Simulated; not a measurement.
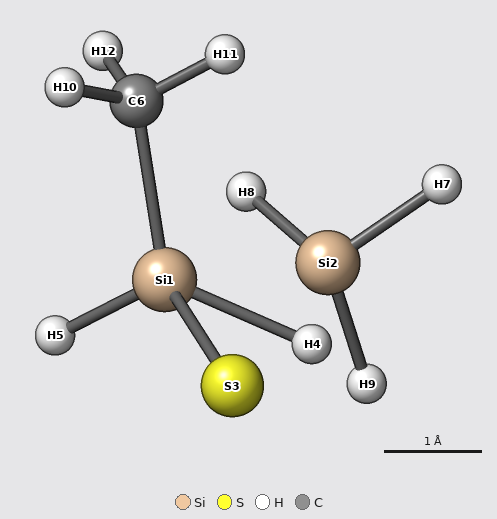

Figure 1. The starting structure (ball-and-stick view, seen at a tilt; atoms are numbered from 1 in the order of the input).

CH₈SSi₂: geometry relaxation

- system: CH₈SSi₂
- method: RKS PBE0-D4/def2-SVP

The input holds or restrains some coordinates. Forces given for the steps count only the free coordinates. Figures and captions count atoms from 1; the log counts them from 0 in places.

**Input**
```yaml
crystal:
  periodic: [false, false, false]
  atoms:
    - {symbol: Si, position_ang: [-0.448400, -0.318700, -0.845700]}
    - {symbol: Si, position_ang: [1.741900, 0.320800, 0.310300]}
    - {symbol: S, position_ang: [-0.569400, -2.342900, -1.346500]}
    - {symbol: H, position_ang: [0.773300, -1.387600, -0.496000]}
    - {symbol: H, position_ang: [-0.418300, 0.620000, -1.965300]}
    - {symbol: C, position_ang: [-1.669200, 0.276000, 0.477600]}
    - {symbol: H, position_ang: [1.916700, -0.220700, 1.652300]}
    - {symbol: H, position_ang: [1.489700, 1.754400, 0.424200]}
    - {symbol: H, position_ang: [2.963400, 0.131200, -0.461100]}
    - {symbol: H, position_ang: [-2.692200, 0.121600, 0.146300]}
    - {symbol: H, position_ang: [-1.540000, -0.285100, 1.398600]}
    - {symbol: H, position_ang: [-1.547400, 1.331000, 0.705300]}
basis:
  gaussian: {orbitals: def2-SVP}
hamiltonian: {xc: pbe0, dispersion: d4}
relax: {f_tol: 0.04, max_steps: 150, escape_saddle: false, constraints: [{distance: [1, 3]}, {distance: [0, 1]}, {distance: [2, 3]}]}
```

Launched with:
```bash
dft run in.yaml --threads 4 --pin off --events-out ev --progress --plain --max-ram 9574MiB
```

**What the program printed**
```
Functional definition: PBE0
  name "PBE0"
  cite "Adamo & Barone, J. Chem. Phys. 110, 6158 (1999) doi:10.1063/1.478522"
  cite "Perdew, Burke & Ernzerhof, Phys. Rev. Lett. 77, 3865 (1996) doi:10.1103/PhysRevLett.77.3865"
  parent pbe
  parameter a = 0.25
  parameter kappa = 0.804
  parameter beta = 0.06672455060314922
  exchange = (1 - a)*pbe_x(kappa = kappa, mu = beta*pi^2/3) + a*exact_x
  correlation = pbe_c(beta = beta)
1120 factors; integrals over basis functions are off by at most 4.7e-4 eV
mean field evaluation 1: about -27731.5471 eV, gradient 4.1e1 eV
mean field evaluation 2: about -27729.7495 eV, gradient 4.6e1 eV
mean field evaluation 4: about -27735.6698 eV, gradient 3.5e0 eV
mean field evaluation 8: about -27735.7204 eV, gradient 9.2e-2 eV
mean field evaluation 16: about -27735.7205 eV, gradient 2.5e-5 eV
mean field -27735.72047343 eV, -1019.2689274518 hartree, gradient 2.5e-5 eV, S^2 0.000000; 0 other end points of the search recorded, 0 dependent functions left out
the calculation of the forces begins
reference -27735.72050106 eV, -1019.2689284675 hartree; 29, 29 occupied and 79, 79 virtual orbitals, 1120 factors
relax step   1: F+E_penalty+E_count = -27735.97557405 eV  Δ(F+E_penalty+E_count) = +0.000e0 eV  max|allowed force component| = 9.263e-1 eV/Å  Δτ_max = 0.0000 Å  (27 SCF iters, accepted)
  distance Si 1 - H 3 held at 2.122955 Å   reaction = +3.3793e-1 eV/Å
  distance Si 0 - Si 1 held at 2.557872 Å   reaction = +3.0960e-1 eV/Å
  distance S 2 - H 3 held at 1.854398 Å   reaction = +1.7081e0 eV/Å
these checks for a lower state are left out or cut short: starts, cluster_reference, orbital_swaps, neighbouring_geometries, increment
1120 factors; integrals over basis functions are off by at most 5.2e-4 eV
mean field -27735.81133356 eV, -1019.2722665003 hartree, gradient 7.0e-5 eV, S^2 0.000000; 0 other end points of the search recorded, 0 dependent functions left out
the calculation of the forces begins
reference -27735.81136129 eV, -1019.2722675191 hartree; 29, 29 occupied and 79, 79 virtual orbitals, 1120 factors
relax step   2: F+E_penalty+E_count = -27736.06805238 eV  Δ(F+E_penalty+E_count) = -9.248e-2 eV  max|allowed force component| = 2.223e-1 eV/Å  Δτ_max = 0.1139 Å  (26 SCF iters, accepted)
  distance Si 1 - H 3 held at 2.122955 Å   reaction = +2.8316e-1 eV/Å
  distance Si 0 - Si 1 held at 2.557872 Å   reaction = +5.3413e-1 eV/Å
  distance S 2 - H 3 held at 1.854398 Å   reaction = +1.6969e0 eV/Å
these checks for a lower state are left out or cut short: starts, cluster_reference, orbital_swaps, neighbouring_geometries, increment
1120 factors; integrals over basis functions are off by at most 5.4e-4 eV
mean field -27735.82773808 eV, -1019.2728693552 hartree, gradient 3.4e-5 eV, S^2 0.000000; 0 other end points of the search recorded, 0 dependent functions left out
the calculation of the forces begins
reference -27735.82776587 eV, -1019.2728703763 hartree; 29, 29 occupied and 79, 79 virtual orbitals, 1120 factors
relax step   3: F+E_penalty+E_count = -27736.08403986 eV  Δ(F+E_penalty+E_count) = -1.599e-2 eV  max|allowed force component| = 1.367e-1 eV/Å  Δτ_max = 0.0559 Å  (27 SCF iters, accepted)
  distance Si 1 - H 3 held at 2.122955 Å   reaction = +1.6432e-1 eV/Å
  distance Si 0 - Si 1 held at 2.557872 Å   reaction = +4.0698e-1 eV/Å
  distance S 2 - H 3 held at 1.854398 Å   reaction = +1.7603e0 eV/Å
these checks for a lower state are left out or cut short: starts, cluster_reference, orbital_swaps, neighbouring_geometries, increment
1120 factors; integrals over basis functions are off by at most 5.4e-4 eV
mean field evaluation 32: about -27735.8289 eV, gradient 3.3e-5 eV
mean field -27735.82894907 eV, -1019.2729138581 hartree, gradient 3.3e-5 eV, S^2 0.000000; 0 other end points of the search recorded, 0 dependent functions left out
the calculation of the forces begins
reference -27735.82897686 eV, -1019.2729148795 hartree; 29, 29 occupied and 79, 79 virtual orbitals, 1120 factors
relax step   4: F+E_penalty+E_count = -27736.08516374 eV  Δ(F+E_penalty+E_count) = -1.124e-3 eV  max|allowed force component| = 1.139e-1 eV/Å  Δτ_max = 0.0403 Å  (27 SCF iters, accepted)
  distance Si 1 - H 3 held at 2.122955 Å   reaction = +1.8299e-1 eV/Å
  distance Si 0 - Si 1 held at 2.557872 Å   reaction = +4.0711e-1 eV/Å
  distance S 2 - H 3 held at 1.854398 Å   reaction = +1.8259e0 eV/Å
these checks for a lower state are left out or cut short: starts, cluster_reference, orbital_swaps, neighbouring_geometries, increment
1120 factors; integrals over basis functions are off by at most 5.5e-4 eV
mean field -27735.83130575 eV, -1019.2730004646 hartree, gradient 3.0e-5 eV, S^2 0.000000; 0 other end points of the search recorded, 0 dependent functions left out
the calculation of the forces begins
reference -27735.83133359 eV, -1019.2730014877 hartree; 29, 29 occupied and 79, 79 virtual orbitals, 1120 factors
relax step   5: F+E_penalty+E_count = -27736.08721000 eV  Δ(F+E_penalty+E_count) = -2.046e-3 eV  max|allowed force component| = 5.517e-2 eV/Å  Δτ_max = 0.0263 Å  (28 SCF iters, accepted)
  distance Si 1 - H 3 held at 2.122955 Å   reaction = +1.1479e-1 eV/Å
  distance Si 0 - Si 1 held at 2.557872 Å   reaction = +4.3143e-1 eV/Å
  distance S 2 - H 3 held at 1.854398 Å   reaction = +1.8563e0 eV/Å
these checks for a lower state are left out or cut short: starts, cluster_reference, orbital_swaps, neighbouring_geometries, increment
1120 factors; integrals over basis functions are off by at most 5.5e-4 eV
mean field -27735.83048931 eV, -1019.2729704609 hartree, gradient 3.6e-5 eV, S^2 0.000000; 0 other end points of the search recorded, 0 dependent functions left out
the calculation of the forces begins
reference -27735.83051714 eV, -1019.2729714836 hartree; 29, 29 occupied and 79, 79 virtual orbitals, 1120 factors
relax step   6: F+E_penalty+E_count = -27736.08648711 eV  Δ(F+E_penalty+E_count) = +7.229e-4 eV  max|allowed force component| = 8.751e-2 eV/Å  Δτ_max = 0.0235 Å  (27 SCF iters, rejected (line search))
  distance Si 1 - H 3 held at 2.122955 Å   reaction = +1.0700e-1 eV/Å
  distance Si 0 - Si 1 held at 2.557872 Å   reaction = +4.8131e-1 eV/Å
  distance S 2 - H 3 held at 1.854398 Å   reaction = +1.8353e0 eV/Å
these checks for a lower state are left out or cut short: starts, cluster_reference, orbital_swaps, neighbouring_geometries, increment
1120 factors; integrals over basis functions are off by at most 5.5e-4 eV
mean field -27735.83192880 eV, -1019.2730233613 hartree, gradient 1.2e-5 eV, S^2 0.000000; 0 other end points of the search recorded, 0 dependent functions left out
the calculation of the forces begins
reference -27735.83195664 eV, -1019.2730243844 hartree; 29, 29 occupied and 79, 79 virtual orbitals, 1120 factors
relax step   7: F+E_penalty+E_count = -27736.08781072 eV  Δ(F+E_penalty+E_count) = -6.007e-4 eV  max|allowed force component| = 1.067e-2 eV/Å  Δτ_max = 0.0114 Å  (25 SCF iters, accepted)
  distance Si 1 - H 3 held at 2.122955 Å   reaction = +1.0669e-1 eV/Å
  distance Si 0 - Si 1 held at 2.557872 Å   reaction = +4.5583e-1 eV/Å
  distance S 2 - H 3 held at 1.854398 Å   reaction = +1.8787e0 eV/Å
1120 factors; integrals over basis functions are off by at most 5.5e-4 eV
mean field evaluation 64: about -27735.8319 eV, gradient 2.8e-5 eV
```

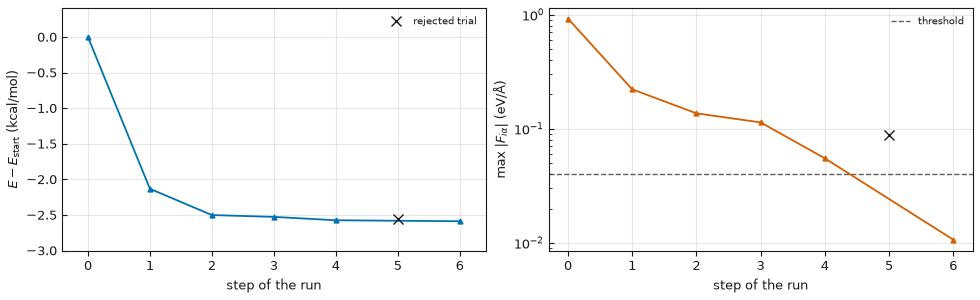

Figure 2. Progress of the restrained relaxation, step by step (the first geometry is step 0 here and step 1 in the log).

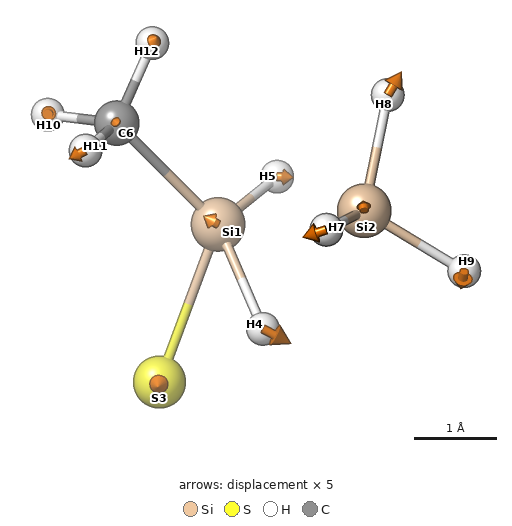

Figure 3. The starting structure with the displacements as orange arrows, magnified 5 times (ball-and-stick view, seen at a tilt). The two geometries are laid on each other by the best rigid fit. The atom that moves furthest after the best rigid fit is H4 (0.082 Å). Largest moves by element: H 0.082 Å, S 0.058 Å, Si 0.046 Å, C 0.018 Å. Distances before and after: Si1–H4 1.661 → 1.729 Å, Si2–H7 1.458 → 1.494 Å, Si1–H5 1.461 → 1.496 Å, Si1–C6 1.896 → 1.869 Å. Among the angles that change: H4–Si1–H5 124.0° → 117.6°, H4–Si1–C6 121.9° → 125.3°, Si1–C6–H10 110.4° → 108.2°. The energy falls by 2.59 kcal/mol in 6 geometry steps. Largest force component: 0.93 eV/Å at the start, 0.011 eV/Å at the end. The line search rejected the trial step at point 5 (counted from 0) and went back. (Atoms are counted from 1 in the order of the input.)

```
mean field -27735.83192880 eV, -1019.2730233613 hartree, gradient 1.2e-5 eV, S^2 0.000000; 1 other end points of the search recorded, 0 dependent functions left out
the calculation of the forces begins
reference -27735.83195664 eV, -1019.2730243844 hartree; 29, 29 occupied and 79, 79 virtual orbitals, 1120 factors
Total energy: -27736.08783856 eV, -1019.2824278716 hartree
Atom 0 at    -0.482091    -0.314981    -0.814941 Å, force     0.393654     0.126995     0.198480 eV/Å
Atom 1 at     1.723866     0.345188     0.298900 Å, force    -0.436630    -0.198676    -0.239569 eV/Å
Atom 2 at    -0.547601    -2.362074    -1.297017 Å, force     1.415319     0.976190     0.766803 eV/Å
Atom 3 at     0.841485    -1.393012    -0.541933 Å, force    -1.362601    -0.886864    -0.723532 eV/Å
Atom 4 at    -0.377151     0.632584    -1.967328 Å, force    -0.000223    -0.003175     0.002184 eV/Å
Atom 5 at    -1.676149     0.279915     0.493632 Å, force    -0.008822     0.002748     0.004255 eV/Å
Atom 6 at     1.866640    -0.260326     1.656978 Å, force     0.000110    -0.001206    -0.003496 eV/Å
Atom 7 at     1.500025     1.822283     0.423687 Å, force     0.010674    -0.006483     0.000663 eV/Å
Atom 8 at     2.954663     0.091186    -0.507099 Å, force    -0.008001    -0.006457    -0.001775 eV/Å
Atom 9 at    -2.702347     0.135601     0.114732 Å, force     0.004739    -0.002289     0.000262 eV/Å
Atom 10 at    -1.569391    -0.321194     1.408787 Å, force    -0.001334     0.004031    -0.005638 eV/Å
Atom 11 at    -1.531850     1.344830     0.731601 Å, force    -0.006884    -0.004815     0.001362 eV/Å
Dipole moment:    -0.009414     0.493624     0.271983 e Å
```

**Trajectory as extended XYZ (Å, eV, eV/Å), 7 frames, from step=1 to step=7**
```
12
Properties=species:S:1:pos:R:3:forces:R:3 step=1 energy=-27735.97557
Si   -0.4484   -0.3187   -0.8457   -0.6612   0.1703   0.8919
Si    1.7419    0.3208    0.3103   -0.8027  -0.3109  -0.5149
S    -0.5694   -2.3429   -1.3465    1.3127   0.6737   0.7769
H     0.7733   -1.3876   -0.4960   -0.8437  -1.0271  -0.6798
H    -0.4183    0.6200   -1.9653    0.2418   0.4448  -0.4722
C    -1.6692    0.2760    0.4776    0.6912  -0.1619  -0.3275
H     1.9167   -0.2207    1.6523   -0.0201  -0.3802   0.6025
H     1.4897    1.7544    0.4242   -0.1775   0.7449   0.0378
H     2.9634    0.1312   -0.4611    0.5261  -0.1922  -0.4332
H    -2.6922    0.1216    0.1463   -0.4693  -0.1672  -0.3242
H    -1.5400   -0.2851    1.3986    0.0835  -0.3304   0.3952
H    -1.5474    1.3310    0.7053    0.1193   0.5361   0.0475
12
Properties=species:S:1:pos:R:3:forces:R:3 step=2 energy=-27736.06805
Si   -0.4790   -0.3358   -0.8358    0.2873   0.3042   0.4565
Si    1.7121    0.3594    0.2858   -0.5893  -0.4958  -0.2572
S    -0.5351   -2.3769   -1.3188    1.1648   0.9212   0.7527
H     0.7956   -1.3966   -0.4779   -1.0407  -0.7569  -0.7171
H    -0.3119    0.6530   -1.9414   -0.0952  -0.0262  -0.1230
C    -1.6556    0.2760    0.4989    0.1292  -0.0970  -0.2161
H     1.8236   -0.2658    1.6302    0.1025   0.0098   0.1362
H     1.4531    1.8206    0.4064   -0.0073   0.1464   0.0178
H     2.9279    0.1057   -0.5267    0.1402  -0.0013  -0.0459
H    -2.6822    0.1514    0.1254   -0.1311  -0.0081  -0.0079
H    -1.5543   -0.3258    1.4118    0.0189  -0.0707   0.0231
H    -1.4940    1.3348    0.7421    0.0206   0.0746  -0.0191
12
Properties=species:S:1:pos:R:3:forces:R:3 step=3 energy=-27736.08404
Si   -0.4757   -0.3175   -0.8319    0.2191   0.2417   0.2748
Si    1.7202    0.3420    0.3021   -0.4471  -0.2651  -0.2540
S    -0.5535   -2.3568   -1.3208    1.3023   0.8781   0.7846
H     0.8030   -1.3980   -0.4966   -1.1668  -0.8365  -0.7430
H    -0.3542    0.6486   -1.9698    0.0031  -0.0302   0.0180
C    -1.6642    0.2779    0.4910    0.0591  -0.0126  -0.0738
H     1.8699   -0.2599    1.6610    0.0026   0.0076  -0.0064
H     1.4638    1.8124    0.4178    0.0256   0.0261   0.0140
H     2.9459    0.0969   -0.5118    0.0136   0.0051   0.0009
H    -2.6952    0.1213    0.1313    0.0060  -0.0050  -0.0021
H    -1.5351   -0.3130    1.4101   -0.0095  -0.0027  -0.0143
H    -1.5248    1.3460    0.7175   -0.0081  -0.0063   0.0014
12
Properties=species:S:1:pos:R:3:forces:R:3 step=4 energy=-27736.08516
Si   -0.4776   -0.3232   -0.8272    0.2356   0.2125   0.2681
Si    1.7186    0.3437    0.3019   -0.4496  -0.2836  -0.2602
S    -0.5454   -2.3678   -1.3083    1.3453   0.9572   0.7553
H     0.8273   -1.3949   -0.5286   -1.2439  -0.8623  -0.7072
H    -0.3741    0.6417   -1.9659    0.0217  -0.0337  -0.0186
C    -1.6655    0.2813    0.4910    0.0905  -0.0604  -0.0195
H     1.8568   -0.2624    1.6603    0.0056   0.0102  -0.0065
H     1.4639    1.8131    0.4187    0.0264   0.0444   0.0124
H     2.9506    0.0972   -0.5029    0.0081   0.0079   0.0034
H    -2.6975    0.1420    0.1302   -0.0190  -0.0187  -0.0251
H    -1.5454   -0.3162    1.4073   -0.0191   0.0066  -0.0051
H    -1.5117    1.3454    0.7234   -0.0018   0.0199   0.0031
12
Properties=species:S:1:pos:R:3:forces:R:3 step=5 energy=-27736.08721
Si   -0.4812   -0.3180   -0.8169    0.3443   0.1668   0.1902
Si    1.7242    0.3441    0.2969   -0.4366  -0.2071  -0.2189
S    -0.5481   -2.3630   -1.3007    1.3984   0.9504   0.7675
H     0.8368   -1.3954   -0.5359   -1.3316  -0.8777  -0.7275
H    -0.3759    0.6347   -1.9660    0.0046  -0.0159   0.0050
C    -1.6754    0.2797    0.4927    0.0366  -0.0094   0.0160
H     1.8645   -0.2611    1.6559    0.0030   0.0052  -0.0092
H     1.4894    1.8194    0.4206    0.0155  -0.0031   0.0027
H     2.9601    0.0969   -0.5039   -0.0202  -0.0084  -0.0048
H    -2.7041    0.1402    0.1196    0.0078  -0.0095  -0.0125
H    -1.5655   -0.3216    1.4079   -0.0102   0.0145  -0.0136
H    -1.5246    1.3441    0.7297   -0.0115  -0.0059   0.0051
12
Properties=species:S:1:pos:R:3:forces:R:3 step=6 energy=-27736.08649 accepted=F
Si   -0.4832   -0.3173   -0.8181    0.4378   0.1637   0.2366
Si    1.7216    0.3447    0.2968   -0.4137  -0.2259  -0.2390
S    -0.5500   -2.3628   -1.3004    1.3725   0.9601   0.7680
H     0.8352   -1.3951   -0.5365   -1.3263  -0.8514  -0.7198
H    -0.3755    0.6341   -1.9677   -0.0109  -0.0108   0.0063
C    -1.6680    0.2823    0.4978   -0.0035  -0.0471  -0.0263
H     1.8637   -0.2608    1.6554   -0.0002   0.0037  -0.0071
H     1.4926    1.8206    0.4212    0.0068  -0.0022  -0.0001
H     2.9552    0.0941   -0.5064   -0.0095  -0.0037   0.0008
H    -2.6866    0.1323    0.1062   -0.0875  -0.0021   0.0145
H    -1.5694   -0.3192    1.4136    0.0090  -0.0037  -0.0207
H    -1.5356    1.3472    0.7380    0.0256   0.0194  -0.0133
12
Properties=species:S:1:pos:R:3:forces:R:3 step=7 energy=-27736.08781
Si   -0.4821   -0.3150   -0.8149    0.3937   0.1270   0.1985
Si    1.7239    0.3452    0.2989   -0.4366  -0.1987  -0.2396
S    -0.5476   -2.3621   -1.2970    1.4153   0.9762   0.7668
H     0.8415   -1.3930   -0.5419   -1.3626  -0.8869  -0.7235
H    -0.3772    0.6326   -1.9673   -0.0002  -0.0032   0.0022
C    -1.6761    0.2799    0.4936   -0.0088   0.0027   0.0043
H     1.8666   -0.2603    1.6570    0.0001  -0.0012  -0.0035
H     1.5000    1.8223    0.4237    0.0107  -0.0065   0.0007
H     2.9547    0.0912   -0.5071   -0.0080  -0.0065  -0.0018
H    -2.7023    0.1356    0.1147    0.0047  -0.0023   0.0003
H    -1.5694   -0.3212    1.4088   -0.0013   0.0040  -0.0056
H    -1.5318    1.3448    0.7316   -0.0069  -0.0048   0.0014
```

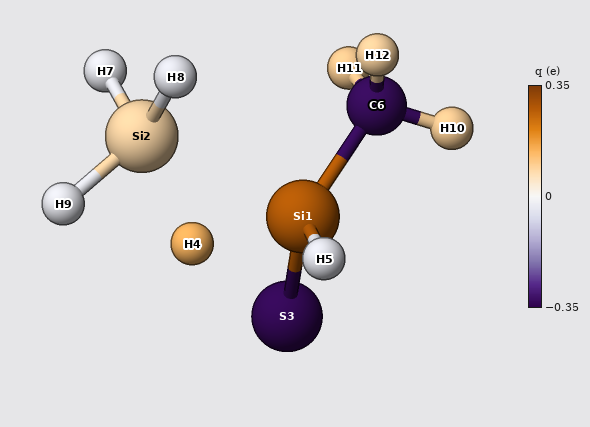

Figure 4. Mulliken charges, as the colour of each atom (ball-and-stick view, seen at a tilt; atoms are numbered from 1 in the order of the input). By element: Si +0.08 to +0.27, S −0.33, H −0.03 to +0.14 and C −0.32 e.

**Results in brief**

```json
{"quantity": "outcome", "value": "converged under the restraints of the input"}
{"quantity": "total energy", "value": "−27736.0878 eV"}
{"quantity": "mean-field energy", "value": "−27735.8320 eV"}
{"quantity": "dispersion energy", "value": "−0.2559 eV"}
{"quantity": "SCF solution under orbital rotations", "value": "stable"}
{"quantity": "largest force (length of the vector) at the end, held atoms and coordinates included", "value": "1.883 eV/Å"}
{"quantity": "dipole moment", "value": "2.71 D"}
{"quantity": "hardware", "value": "4 threads of Arm Neoverse V2, 23 GiB of memory available, shared host"}
{"quantity": "wall time", "value": "11 s (CPU time 37 s)"}
{"quantity": "peak memory", "value": "0.24 GiB"}
```
